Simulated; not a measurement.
# A Hubbard U under G0W0: WS2 (Tungstenite)

How do the start's gap and the G0W0 gap of WS2 (Tungstenite) follow the U on W d?

Program: an electronic-structure code. Level of theory: G0W0 on a series of starts, plane waves, PAW. Results are calculated unless marked as measured.

The database entry behind the starting cell differs from later determinations by our own check (an axis about 1.4 % long against later determinations), so it need not match the best structure at ambient conditions.

**1. Set-up**

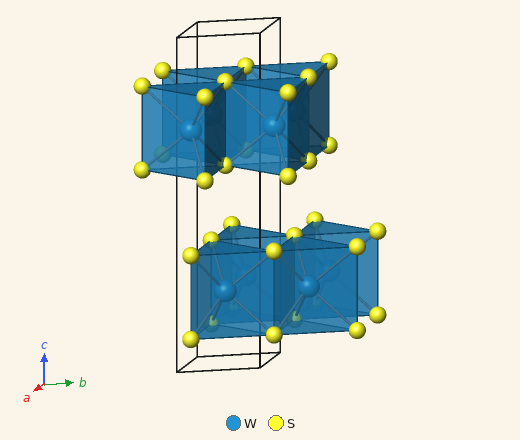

Start, viewed slightly off an axis; tungsten blue, sulfur yellow. 2×2×1 cells are drawn. Some periodic images of atoms are drawn too.

The cell and positions come from the Crystallography Open Database and are kept as given unless a step says otherwise. Spin-orbit coupling is left out unless a step names it. The default PAW set here is soft_2. Its files were made with PBE.

**2. Start PBE**

Now the one-shot GW correction: screening in the RPA, then the self-energy of the levels asked for.

This step: G0W0 on PBE, plane waves, PAW.

input.yaml reads:

```yaml
crystal:
  lattice:
    - [3.18, 0.0, 0.0]
    - [-1.59, 2.753960784, 0.0]
    - [0.0, 0.0, 12.5]
  atoms:
    - { symbol: W, position: [0.3333333333, 0.6666666667, 0.25] }
    - { symbol: W, position: [0.6666666667, 0.3333333333, 0.75] }
    - { symbol: S, position: [0.3333333333, 0.6666666667, 0.625] }
    - { symbol: S, position: [0.6666666667, 0.3333333333, 0.125] }
    - { symbol: S, position: [0.3333333333, 0.6666666667, 0.875] }
    - { symbol: S, position: [0.6666666667, 0.3333333333, 0.375] }
kpoints:
  mp_grid: { grid: [6, 6, 2] }
hamiltonian:
  xc: pbe
scf:
  occupations: { method: fixed }
gw:
  n_empty_bands: 456
  ecut_chi: 150.0
  qp_bands: [v2, c2]
  qp_kpoints: band_edges
  screening: { model: contour_deformation }
```

Launch:

```console
$ dft run input.yaml --threads 3 --pin off --max-ram 64512MiB --backend cuda --events-out ev --progress --plain --runs-dir out --devices 1 --max-vram 24GiB  # rebuilt from the run's record
```

Numbers of over 12 decimals in the logs are rounded to 6 here.

The log of the run:

```text
GPUs: using 1 of 1 available (devices: 1).
Engine: dft, x86_64-unknown-linux-gnu
Pseudopotentials: kind: paw
Pseudopotential: W, paw, valence charge 14, recommended cutoff 420 eV (normal), W.paw
Pseudopotential: S, paw, valence charge 6, recommended cutoff 420 eV (normal), S.paw
Functional definition: PBE
  parameter kappa = 0.804
  parameter beta = 0.066725
  exchange = pbe_x(kappa = kappa, mu = beta*pi^2/3)
  correlation = pbe_c(beta = beta)
device memory: the entry about to start is reckoned to put 1.1 GiB on a device that reports 68.6 GiB free (of which the cap on the GPU budget leaves the run 24.0 GiB)
GPU FFT provider: cuFFT
GPU libraries: cuBLAS 13.8.2, cuFFT 12.4.0, cuSOLVER 12.3.4
Crystal: 6 atoms, lattice volume = 109.470 Å³
Basis set: ecut = 420 eV, 2129 PW (Γ)
Bands: 32, of which v1, the nominal top of the filled ones, is band 26 counted from 1 (25 counted from 0)
Symmetry: 24 space group operations
Space group: P63/mmc (ITA 194), of the structure as read, at distance tolerance 4.8e-5 Å
k-points: 14 of 72
Non-local potential: W, projectors of the file, l = 0: 3, l = 1: 2, l = 2: 2, l = 3: 1
Non-local potential: S, projectors of the file, l = 0: 2, l = 1: 2, l = 2: 2
PAW form: soft (Blöchl's): semilocal exchange-correlation on the pseudo side does not see the compensation charge
PAW one-centre angular grid: W, 590 points (default); XC on 64 Gauss nodes
PAW one-centre angular grid: S, 110 points (default); XC on 64 Gauss nodes
Initial density: superposition of atomic densities (neutral atoms: chi_scale 0, normalization atom), corrected by the library's trained network
Initial wavefunctions: pseudopotential atomic-orbital guess
GPU buffer pool allocated for 51840 grid points (all kernels)
GPU transforms: local potential and band sums: pruned to the plane-wave sphere, on 24×24×90
Functional: x = pbe(κ = 0.804, μ = 0.219515), c = pbe(β = 0.066725)
SCF iter   1: F=—  HF=-24382.787099 eV  |F-HF|=—  |Δ(HF+E_count)|=         —  Δρ=5.12e-3  dr2=1.66e-2  ethr=1.77e-3  ⟨swp⟩=5.0  Hψ=1822  notcnv=0  defer=33
preconditioner: auto → Resta (q_TF=auto, 2.410 Å⁻¹)  ε∞=7.5  [insulator: Δε(μ)=1.041 eV  Ē_g=8.375 eV  n_scr=26 (ndim 8)  ℏωp=21.3 eV  f_vac=0.025  ε∞_Penn≈7.5]
SCF iter   2: F=—  HF=-24382.791492 eV  |F-HF|=—  |Δ(HF+E_count)|=   4.39e-3  Δρ=2.73e-3  dr2=2.14e-3  ethr=3.19e-5  ⟨swp⟩=2.1  Hψ=754  notcnv=0  defer=54
SCF iter   3: F=—  HF=-24382.795206 eV  |F-HF|=—  |Δ(HF+E_count)|=   3.71e-3  Δρ=1.19e-3  dr2=4.51e-4  ethr=4.11e-6  ⟨swp⟩=2.1  Hψ=674  notcnv=0  defer=54
SCF iter   4: F=—  HF=-24382.796136 eV  |F-HF|=—  |Δ(HF+E_count)|=   9.30e-4  Δρ=6.56e-5  dr2=5.11e-6  ethr=8.68e-7  ⟨swp⟩=2.0  Hψ=711  notcnv=0  defer=54
SCF iter   5: F=—  HF=-24382.796141 eV  |F-HF|=—  |Δ(HF+E_count)|=   4.87e-6  Δρ=1.33e-5  dr2=1.99e-7  ethr=9.83e-9  ⟨swp⟩=2.0  Hψ=748  notcnv=0  defer=8
SCF iter   6: F=-24382.796141 eV  HF=-24382.796141 eV  |F-HF|=1.17e-8  |Δ(HF+E_count)|=   6.12e-8  Δρ=4.36e-6  dr2=2.76e-8  ethr=1.92e-10  ⟨swp⟩=5.3  Hψ=1391  notcnv=0
SCF 1 converged in 6 iterations: F = -24382.796141 eV  dr2 = 2.76e-8
[...]
device memory: the entry about to start is reckoned to put 1.2 GiB (of the 1.3 GiB reckoned in all, the device holds 0.1 GiB already) on a device that reports 66.4 GiB free (of which the cap on the GPU budget leaves the run 23.9 GiB)
NSCF: frozen V_eff on 14 k-points, pencils in batches of 32, up to order 128
[...]
device memory: the entry about to start is reckoned to put 4.9 GiB on a device that reports 66.5 GiB free (of which the cap on the GPU budget leaves the run 24.0 GiB)
NSCF: frozen V_eff on 14 k-points
G₀W₀ screening: q 1/14
[... further progress lines ...]
SCF converged after 6 iterations
Free energy (F): -24382.796141 eV
Harris-Foulkes:  -24382.796141 eV  (|F-HF|=1.17e-8)
Internal energy: -24382.796141 eV  (E = F + TS)
E sigma→0 (E₀):  -24382.796141 eV
Fermi energy:    11.265030 eV
--- Per-component energies (eV) ---
  E_band       = -395.988630
  E_kinetic    = 1332.635153
  E_local      = -3640.499129  (includes V_loc(G=0)·N_el)
  E_nonlocal   = 114.712486
  E_hartree    = 1448.762133
  E_xc         = -924.384668
  E_vxc        = -830.176343  (∫ρ·V_xc dr)
  E_paw        = -19526.258880  (= ΣΔE_a)
  E_vpaw       = -270.187352  (= ΣTr[D̂ρ^β])
  E_aug_tail   = -0.000119  (compensation charges beyond the density's cutoff)
  E_ewald      = -3187.763116
  E_smearing   = -0.000000  (= −TS)
  E_closure    = 0.000000  (closes the sum)
  Σ components = -24382.796141   (vs F -24382.796141, Δ=0.00e0)
--- Band table (eV; the first three rows and the last of 14) ---
  k-point 0: bands = [... 22 lower, 8.9990, 9.6943, 10.1732, 11.2650, 13.5108, 13.5108, 13.5186, 13.5186, ... 2 higher]
  k-point 1: bands = [... 22 lower, 8.9778, 8.9778, 10.9613, 10.9613, 13.5077, 13.5077, 13.5077, 13.5077, ... 2 higher]
  k-point 2: bands = [... 22 lower, 8.9492, 9.7774, 10.0915, 10.4572, 12.8394, 13.2618, 13.3693, 13.4536, ... 2 higher]
  k-point 13: bands = [... 22 lower, 8.2312, 8.2312, 10.6075, 10.6075, 12.4366, 12.4366, 13.9183, 13.9183, ... 2 higher]
--- G₀W₀: contour deformation, 7 samples at zero and on the imaginary axis and 1 off it, 72 q-points, 456 empty bands' worth ---
  eigenvalues of the whole cell's RPA ε∞ on this k-mesh (on a slab, of 1 + 4πα/V) = 5.4080, 13.9876, 13.9876; static W/v taken at q = 0 is 0.072856
  bands read: the sum over 482 bands ends inside a degenerate multiplet in 1 slot, whose members it reads at an even weight; the widest, k=12: bands 482 to 483 (counted from 1) at 1/2 each
  gw.qp_kpoints: band_edges: 10 of 14 stored k-points solved, in 1 pass; an edge of the gap read off the rows below is read off those points alone
    valence top: of the k-points left out ik 6 came nearest to being solved in a further pass, in band 26 (counted from 1, as in the quasiparticle table): it holds the edge there only if its correction is more favourable than any solved in that band by at least 1.505 eV; those differ by 0.062 eV
    conduction bottom: of the k-points left out ik 4 came nearest to being solved in a further pass, in band 27 (counted from 1, as in the quasiparticle table): it holds the edge there only if its correction is more favourable than any solved in that band by at least 0.638 eV; those differ by 0.154 eV
    ik  band        ε_KS         Σx   Σc(E_QP)       V_xc       Z   E_QP_lin       E_QP  E_QP is
     0    25     10.1732   -18.1777     0.8930   -16.9538  0.7485     9.8404     9.8423  root
     0    26     11.2650   -19.4389     0.4102   -18.7641  0.7525    10.9998    11.0005  root
     0    27     13.5108   -13.7160    -4.3580   -18.3592  0.7548    13.7974    13.7960  root
     0    28     13.5108   -13.7160    -4.3580   -18.3592  0.7548    13.7974    13.7960  root
     1    25     10.9613   -19.1266     0.6560   -18.1682  0.7529    10.6579    10.6589  root
     1    26     10.9613   -19.1266     0.6560   -18.1682  0.7529    10.6579    10.6589  root
     1    27     13.5077   -13.6700    -4.3464   -18.2965  0.7546    13.7891    13.7877  root
     1    28     13.5077   -13.6700    -4.3464   -18.2965  0.7546    13.7891    13.7877  root
     2    25     10.0915   -18.8161     0.9987   -17.5025  0.7472     9.7749     9.7766  root
     2    26     10.4572   -19.1470     0.8170   -18.0356  0.7505    10.1615    10.1627  root
     2    27     12.8394   -13.1925    -4.0291   -17.3746  0.7565    12.9927    12.9924  root
     2    28     13.2618   -14.0692    -4.1047   -18.3794  0.7465    13.4680    13.4672  root
     3    25     10.3907   -19.1675     0.9240   -17.9335  0.7501    10.0793    10.0807  root
     3    26     10.3907   -19.1675     0.9240   -17.9335  0.7501    10.0793    10.0807  root
[...]
12    28     12.4363   -15.7041    -3.9138   -19.8261  0.7537    12.6452    12.6446  root
    13    25     10.6075   -18.8759     0.4586   -18.1348  0.7559    10.3241    10.3250  root
    13    26     10.6075   -18.8759     0.4586   -18.1348  0.7559    10.3241    10.3250  root
    13    27     12.4366   -15.7105    -3.9137   -19.8326  0.7537    12.6456    12.6450  root
    13    28     12.4366   -15.7105    -3.9137   -19.8326  0.7537    12.6456    12.6450  root
```

Wall time 19 s (1 × NVIDIA H100 80GB HBM3 (shared by 3 runs) with 3 threads of AMD EPYC 7R13 (Zen 3), shared host); peak memory 1.8 GiB; 32 s of CPU time.

In the SCF lines HF is the Harris–Foulkes energy and dr2 the Hartree energy of the density residual, in eV; the loop may stop once dr2 is under the threshold and the program's other checks hold. Hψ counts applications of the Hamiltonian.

This step gave:

| Item | Value |
| --- | --- |
| bands summed | 482 |
| RPA ε∞ on this mesh (eigenvalues) | 5.408, 13.99, 13.99 |
| plane waves in the screening matrix | 463 |
| q-points in the mesh | 72 |
| G0W0 gap on the mesh | 1.443 eV |
| k of the valence top | 0, 0, 0 |
| k of the conduction bottom | 0.1667, 0.1667, 0 |
| starting gap on the mesh | 1.047 eV |
| Z at the valence top | 0.7525 |
| Z at the conduction bottom | 0.7638 |
| least direct G0W0 gap on the computed points | 2.217 eV |

The gap on the mesh goes from 1.05 eV to 1.44 eV, a correction of +0.40 eV. Between the two edge states, bare exchange in place of the xc potential would open the gap by 4.64 eV, and correlation takes back 4.24 eV.

**3. Start PBE+U(W-d,1)**

A Hubbard term shifts the chosen shell in the start, and with it the screening and the orbitals.

This step: G0W0 on PBE+U, plane waves, PAW.

Changes to input.yaml since step 2:

```diff
@@ -16,2 +16,3 @@
   xc: pbe
+  hubbard: { sites: [{ species: W, l: d, u_eff: 1.0 }] }
 scf:
```

The log of the run:

```text
W: projections on atomic orbitals take those of the free atom [Kr 4d10 4f14] 5s2 5p6 5d4 6s2, of charge +0.00 (hamiltonian.pseudopotentials.projection_atoms); the dataset's partial waves leave at most 6.5e-5 of an orbital's norm unspanned inside its sphere
S: projections on atomic orbitals take those of the free atom [Ne] 3s2 3p4, of charge +0.00 (hamiltonian.pseudopotentials.projection_atoms); the dataset's partial waves leave at most 1.6e-7 of an orbital's norm unspanned inside its sphere
GPUs: using 1 of 1 available (devices: 1).
[...]
GPU FFT provider: cuFFT
GPU libraries: cuBLAS 13.8.2, cuFFT 12.4.0, cuSOLVER 12.3.4
Crystal: 6 atoms, lattice volume = 109.470 Å³
Basis set: ecut = 420 eV, 2129 PW (Γ)
Bands: 32, of which v1, the nominal top of the filled ones, is band 26 counted from 1 (25 counted from 0)
[... 1 set-up line left out ...]
[...]
k-points: 14 of 72
[...]
Occupation matrices written to <dir>
[...]
0    25     10.1340   -18.2206     0.9179   -16.9989  0.7479     9.8286     9.8302  root
     0    26     11.2289   -19.4780     0.4364   -18.8020  0.7522    10.9888    10.9894  root
     0    27     13.5340   -13.7108    -4.3685   -18.3458  0.7545    13.8018    13.8005  root
     0    28     13.5340   -13.7108    -4.3685   -18.3458  0.7545    13.8018    13.8005  root
     1    25     10.9285   -19.1667     0.6827   -18.2039  0.7526    10.6475    10.6484  root
     1    26     10.9285   -19.1667     0.6827   -18.2039  0.7526    10.6475    10.6484  root
     1    27     13.5295   -13.6700    -4.3530   -18.2846  0.7540    13.7923    13.7911  root
     1    28     13.5295   -13.6700    -4.3530   -18.2846  0.7540    13.7923    13.7911  root
[...]
13    25     10.5942   -18.8699     0.4482   -18.1461  0.7557    10.3178    10.3187  root
    13    26     10.5942   -18.8699     0.4482   -18.1461  0.7557    10.3178    10.3187  root
    13    27     12.3848   -15.7569    -3.8906   -19.8903  0.7536    12.6285    12.6277  root
    13    28     12.3848   -15.7569    -3.8906   -19.8903  0.7536    12.6285    12.6277  root
[key lines of the parts left out:]
SCF converged after 8 iterations
Free energy (F): -24380.313375 eV
Fermi energy:    11.228901 eV
```

Run time: 22 s. Hardware: 1 × NVIDIA H100 80GB HBM3 (shared by 3 runs) with 3 threads; peak memory 1.9 GiB.

Numbers from this step:

| Quantity | Value |
| --- | --- |
| bands summed | 482 |
| RPA ε∞ on this mesh (eigenvalues) | 5.412, 14.08, 14.08 |
| plane waves in the screening matrix | 463 |
| q-points in the mesh | 72 |
| G0W0 gap on the mesh | 1.449 eV |
| k of the valence top | 0, 0, 0 |
| k of the conduction bottom | 0.1667, 0.1667, 0 |
| starting gap on the mesh | 1.071 eV |
| Z at the valence top | 0.7522 |
| Z at the conduction bottom | 0.7636 |
| least direct G0W0 gap on the computed points | 2.206 eV |

Against the run with 6×6×2 mesh, 456 empty bands, screening to 150 eV on PBE, the gap moves by +0.005 eV, while the start moved by +0.02 eV.

**4. Start PBE+U(W-d,2)**

Changes to input.yaml since step 3:

```diff
@@ -16,3 +16,3 @@
   xc: pbe
-  hubbard: { sites: [{ species: W, l: d, u_eff: 1.0 }] }
+  hubbard: { sites: [{ species: W, l: d, u_eff: 2.0 }] }
 scf:
```

The log of the run:

```text
[...]
GPUs: using 1 of 1 available (devices: 1).
[...]
GPU FFT provider: cuFFT
GPU libraries: cuBLAS 13.8.2, cuFFT 12.4.0, cuSOLVER 12.3.4
Crystal: 6 atoms, lattice volume = 109.470 Å³
Basis set: ecut = 420 eV, 2129 PW (Γ)
Bands: 32, of which v1, the nominal top of the filled ones, is band 26 counted from 1 (25 counted from 0)
[... 1 set-up line left out ...]
[...]
k-points: 14 of 72
[...]
1    28     13.5535   -13.6732    -4.3585   -18.2725  0.7532    13.7953    13.7943  root
[...]
13    25     10.5805   -18.8606     0.4351   -18.1569  0.7554    10.3110    10.3119  root
    13    26     10.5805   -18.8606     0.4351   -18.1569  0.7554    10.3110    10.3119  root
    13    27     12.3240   -15.8119    -3.8625   -19.9577  0.7536    12.6085    12.6073  root
    13    28     12.3240   -15.8119    -3.8625   -19.9577  0.7536    12.6085    12.6073  root
[key lines of the parts left out:]
SCF converged after 9 iterations
Free energy (F): -24377.832873 eV
Fermi energy:    11.186772 eV
```

Run time: 24 s. Hardware: 1 × NVIDIA H100 80GB HBM3 (shared by 3 runs) with 3 threads; peak memory 1.9 GiB.

This step gave:

```yaml
bands_summed: 482
rpa_eps_infinity_on_this_mesh_eigenvalues: 5.417, 14.22, 14.22
plane_waves_in_the_screening_matrix: 463
g0w0_gap_on_the_mesh: 1.455 eV
k_of_the_valence_top: 0, 0, 0
k_of_the_conduction_bottom: 0.1667, 0.1667, 0
starting_gap_on_the_mesh: 1.099 eV
least_direct_g0w0_gap_on_the_computed_points: 2.192 eV
```

Against the run with 6×6×2 mesh, 456 empty bands, screening to 150 eV on PBE+U(W-d,1), the gap moves by +0.006 eV, while the start moved by +0.03 eV.

**5. The series**

All with 6×6×2 mesh, 456 empty bands, screening to 150 eV. Times are wall times on 1 × NVIDIA H100 80GB HBM3 (shared by 3 runs) with 3 threads of AMD EPYC 7R13 (Zen 3), shared host, good to a factor of about two.

```tsv
U on W d (eV)	starting gap (eV)	G0W0 gap (eV)	shift (eV)	mean RPA ε∞	time
0	1.05	1.44	+0.40	11.13	19 s
1	1.07	1.45	+0.38	11.19	22 s
2	1.10	1.45	+0.36	11.29	24 s
```

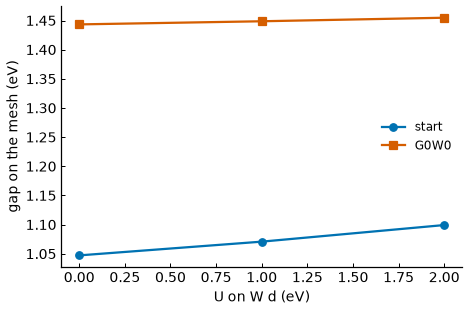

Starting and G0W0 gaps against the U on W d.

**6. Results**

| Property | Result |
| --- | --- |
| PBE | start 1.05 eV, G0W0 1.44 eV |
| PBE+U(W-d,1) | start 1.07 eV, G0W0 1.45 eV |
| PBE+U(W-d,2) | start 1.10 eV, G0W0 1.45 eV |
| known limits | not at the basis limit; no spin-orbit coupling |

What this shows: From 0 to 2 eV the starting gap changes by +0.05 eV and the G0W0 gap by +0.01 eV, while the mean ε∞ goes from 11.13 to 11.29. The correction stays positive over the whole series, so no start here reproduces itself. Bands and cutoff are finite, so the gap is not at the basis limit. The miss can reach some tenths of an eV and take either sign; the mesh is an error of its own. The many-body steps are scalar-relativistic: spin-orbit coupling is not in them.

[Paths, hosts, dates, memory and timing lines, banners, echoed tables and standing remarks are left out of the program output.]

[Logs are printed without paths, hosts, clocks, repeated set-up lines and the standing remarks that a program may print on its own settings, such as how far it seeks lower states.]

[Runs of the session that timed out or met a known fault of the program may be left out.]

[Cells called generated may have been cut or substituted from an entry of the Crystallography Open Database or the Materials Project.]

[Hosts, paths, dates, database ids (printed as entryN), source tags and the programs' standing remarks are cut or masked in the printed files.]
